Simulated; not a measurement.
# GaAs: crystal structure

GaAs in the hexagonal space group P6₃mc; a = 4.008 Å and c = 6.596 Å. The picture shows the structure after relaxing cell and atoms with HSE06.

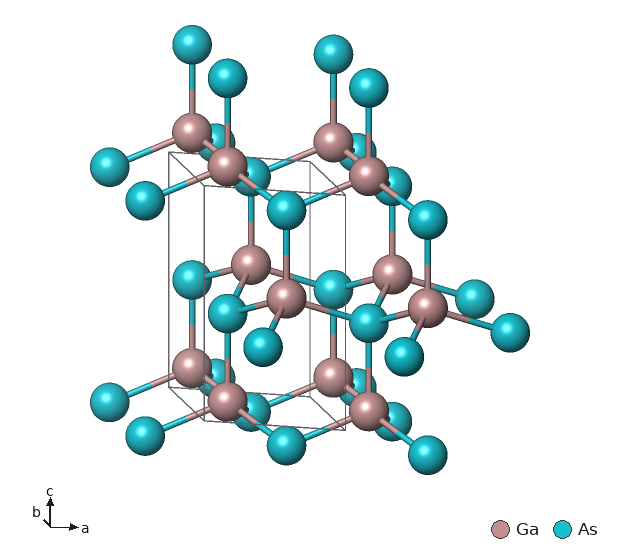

The frame is the conventional cell. Atoms beyond the cell are drawn where they complete the neighbours of those inside.

Each Ga has four As neighbours, 2.46–2.47 Å away, at the corners of a tetrahedron. The GaAs₄ tetrahedra share corners with one another. Each As is bound to four Ga. Taken together, the bonds run through the whole crystal in three dimensions.

With 2 formula units in a cell of 91.8 Å³ the density is 5.23 g/cm³.

Run time: 1.9 min on 8 threads of Arm Neoverse V2, shared host (cell relaxation, HSE06, GaAs, 4 atoms, k-mesh 6×6×4, cutoff 420 eV).
